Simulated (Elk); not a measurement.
## Single-point calculation, with input and output: Bi

Bi (C2/m, 2 atoms in the cell), computed with DFT, PBEsol, all-electron APW+lo, Dirac cores, scalar-relativistic bands; ground state, no spin polarisation (Elk 11.2.3 (patched build)).

The structure derives from an entry of the Crystallography Open Database. It belongs to a series of runs on one base structure; here: rgkmax = 5.5.

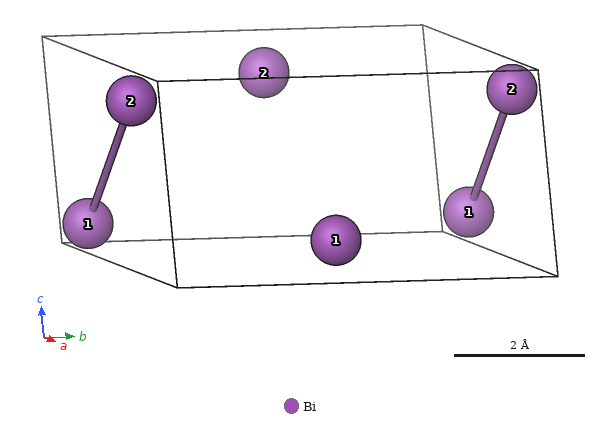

**Figure 1.** The input geometry (ball-and-stick view of the cell 2 times as large as that of the calculation, set on its symmetry axes, seen slightly off an axis; atoms are numbered from 1 in the order of the input). Near neighbours in the crystal (not all of them lie inside the picture): Bi has 6 Bi at 3.15 to 3.31 Å.

Input file (elk.in)
```
tasks
  0

xctype
  22

rgkmax
  5.5

gmaxvr
  14.0

lmaxapw
  9

lmaxo
  7

lmaxi
  2

nrmtscf
  1.5

lradstp
  4

nempty
  5

epspot
  1e-06

epsengy
  0.0001

maxscl
  150

swidth
  0.001

sppath
  './'

avec
  6.30465547507 -5.77386920118 0.00000000000
  6.30465547507 5.77386920118 0.00000000000
  -2.17503862579 0.00000000000 5.84475550945

atoms
  1
  'Bi.in'
  2
  0.251800000000 0.251800000000 0.149000000000   0.000 0.000 0.000
  0.748200000000 0.748200000000 0.851000000000   0.000 0.000 0.000

ngridk
  6 6 10
```

Command:
```bash
OMP_NUM_THREADS=1 elk
```

Standard output
```
┌─────────────────────────────────┐
│ Elk code version 11.2.3 started │
└─────────────────────────────────┘

Info(readinput): the functional depends on the density's gradient
 twice the muffin-tin radial points are taken where nrmtscf is not given

┌──────────────────┐
│ Current task : 0 │
└──────────────────┘

Warning(gndstate): core states of species 1 leak from the muffin-tin :   0.8771281687E-03

┌──────────────────┐
│ Elk code stopped │
└──────────────────┘
```

INFO.OUT (set-up, first and last loops)
```
┌─────────────────────────┐
│ Elk code version 11.2.3 │
└─────────────────────────┘

All units are atomic (Hartree, Bohr, etc.)

┌─────────────────────────────────────────────────┐
│ Ground-state run starting from atomic densities │
└─────────────────────────────────────────────────┘

Lattice vectors :
   6.304655475      -5.773869201       0.000000000
   6.304655475       5.773869201       0.000000000
  -2.175038626       0.000000000       5.844755509

Reciprocal lattice vectors :
  0.4982972767     -0.5441052688      0.1854339026
  0.4982972767      0.5441052688      0.1854339026
  -0.000000000       0.000000000       1.075012513

Unit cell volume      :    425.5245735
Brillouin zone volume :   0.5829280585

Muffin-tin inner radius fraction :   0.1000000000E-01

Nuclei treated as point charges

Species : 1 (Bi)
 parameters loaded from : Bi.in
 name : bismuth
 nuclear charge    :   -83.00000000
 electronic charge :    83.00000000
 atomic mass :    380947.9285
 muffin-tin radius :    2.750000000
 number of radial points in muffin-tin :   1049
 inner part over the whole radius :   0.9403591197E-02
 number on inner part of muffin-tin    :    757
 approximate nuclear radius :   0.1052171418E-03
 number of mesh points to nuclear radius :    413
 atomic positions (lattice), magnetic fields (Cartesian) :
  1 :   0.25180000  0.25180000  0.14900000    0.00000000  0.00000000  0.00000000
  2 :  -0.25180000 -0.25180000 -0.14900000    0.00000000  0.00000000  0.00000000

Total number of atoms per unit cell :    2
Total muffin-tin volume :    174.2274926
 ratio of muffin-tin to unit cell volume :   0.4094416714

Spin treatment :
 spin-unpolarised

Number of Bravais lattice symmetries :    4
Number of crystal symmetries         :    4
Crystal has inversion symmetry
Real symmetric eigensolver will be used

k-point grid :      6     6    10
k-point offset :    0.000000000       0.000000000       0.000000000
k-point set is reduced with full crystal symmetry group
Total number of k-points :      110

Muffin-tin radius times maximum |G+k| :    5.500000000
 using average radius
Maximum |G+k| for APW functions       :    2.000000000
Maximum (1/2)|G+k|²                   :    2.000000000
Maximum |G| for potential and density :    14.00000000
Constant for pseudocharge density :   10
 order of it for each species :   17
 order of it for pair densities of each species (exact exchange by exxq0 0: 18) :    5
Radial integration step length :    4

G-vector grid sizes :     40    40    28
Number of G-vectors :    19685

Maximum angular momentum used for
 APW functions            :    9
 outer part of muffin-tin :    7
 inner part of muffin-tin :    2

Total nuclear charge    :   -166.0000000
Total core charge       :    136.0000000
Total valence charge    :    30.00000000
Total excess charge     :    0.000000000
Total electronic charge :    166.0000000

Effective Wigner radius, rₛ :   0.8490031780

Number of empty states         :     10
Total number of valence states :     26
Total number of core states    :    136

Third-order local-orbitals added for an l without core states : T
Total number of local-orbitals :     30

Exchange-correlation functional :     22     0     0
 PBEsol, Phys. Rev. Lett. 100, 136406 (2008)
 gradient requirement :    1
 generalised gradient approximation (GGA)

Smearing type :    3
 Fermi-Dirac
Smearing width :   0.1000000000E-02
Effective electronic temperature (K) :    315.7750248

Mixing type :    3
 Broyden mixing, J. Phys. A: Math. Gen. 17, L317 (1984)

Kohn-Sham potential initialised from atomic data

┌──────────────────────────────┐
│ Self-consistent loop started │
└──────────────────────────────┘

┌─────────────────┐
│ Loop number : 1 │
└─────────────────┘

Energies :
 Fermi                       :     0.11722809335271
 sum of occupied eigenvalues :     -26759.005248420
 electron kinetic            :      50474.377211408
 core electron kinetic       :      50177.270972432
 Coulomb                     :     -92840.569579949
 Coulomb potential           :     -76182.006855112
 nuclear-nuclear             :     -3299.0704187734
 electron-nuclear            :     -102956.80282957
 Hartree                     :      13415.303668396
 Madelung                    :     -54749.566152393
 xc potential                :     -1051.3756047154
 exchange                    :     -774.46914294273
 correlation                 :     -11.474000660713
 electron entropic           :    -0.11117619661254E-03
 total energy                :     -43152.135623321

Charges :
 core                        :    136.0000000
 valence                     :    30.00000000
 interstitial                :    3.968623633
 muffin-tins (core leakage)
  species : 1 (Bi)
   atom 1                    :    81.01568818     (  0.9018461523E-03)
   atom 2                    :    81.01568818     (  0.9018461523E-03)
 total in muffin-tins        :    162.0313764
 total calculated charge     :    165.9981751
 total charge                :    166.0000000
 error                       :   0.1824882513E-02

[... loops left out ...]

┌──────────────────┐
│ Loop number : 14 │
└──────────────────┘

Energies :
 Fermi                       :     0.22890990296182
 sum of occupied eigenvalues :     -26741.280778239
 electron kinetic            :      50474.597289667
 core electron kinetic       :      50176.289233311
 Coulomb                     :     -92840.189658813
 Coulomb potential           :     -76180.400646949
 nuclear-nuclear             :     -3299.0704187734
 electron-nuclear            :     -102957.69003011
 Hartree                     :      13416.570790067
 Madelung                    :     -54749.989335338
 xc potential                :     -1035.4774209565
 exchange                    :     -774.49129677687
 correlation                 :     -11.474267341729
 electron entropic           :    -0.11905138219825E-03
 total energy                :     -43151.558052316

Charges :
 core                        :    136.0000000
 valence                     :    30.00000000
 interstitial                :    3.930369530
 muffin-tins (core leakage)
  species : 1 (Bi)
   atom 1                    :    81.03481524     (  0.8771281687E-03)
   atom 2                    :    81.03481524     (  0.8771281687E-03)
 total in muffin-tins        :    162.0696305
 total calculated charge     :    165.9982315
 total charge                :    166.0000000
 error                       :   0.1768474903E-02

┌──────────────────────────────┐
│ Self-consistent loop stopped │
└──────────────────────────────┘

Warning : core states of species 1 leak from the muffin-tin :   0.8771281687E-03

Wrote STATE.OUT
```

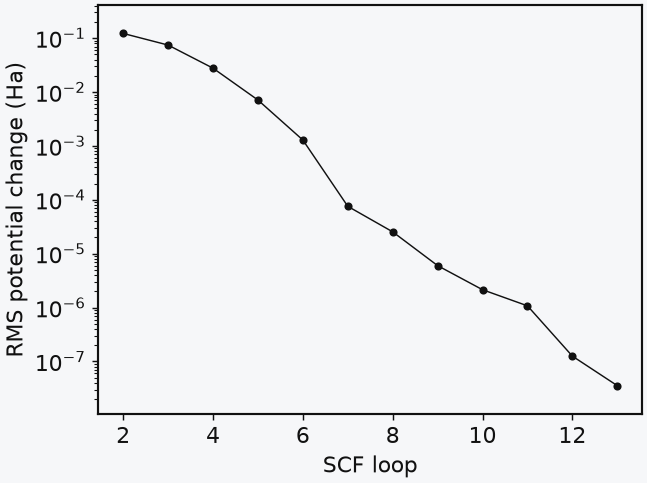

**Figure 2.** Convergence of the self-consistent field: RMS potential change against the SCF loop. The residual falls at every step.

Summary

| quantity | value |
| --- | --- |
| outcome | converged |
| space group (tolerance 0.01 Å) | C2/m (12) |
| total energy | −43151.558052 hartree |
| Fermi energy | 0.228910 hartree |
| hardware | 1 thread of Arm Neoverse N1, 54 GiB of memory available, shared host |
| wall time | 33 s |
| peak memory | 0.08 GiB |

Remarks

Settings chosen away from the usual ones: rgkmax = 5.5. These settings are looser than, or depart from, a standard set-up, so the numbers are not reference values for this system. Warnings of the run: core states of species 1 leak from the muffin-tin. Spin–orbit coupling is left out, which matters for Bi.
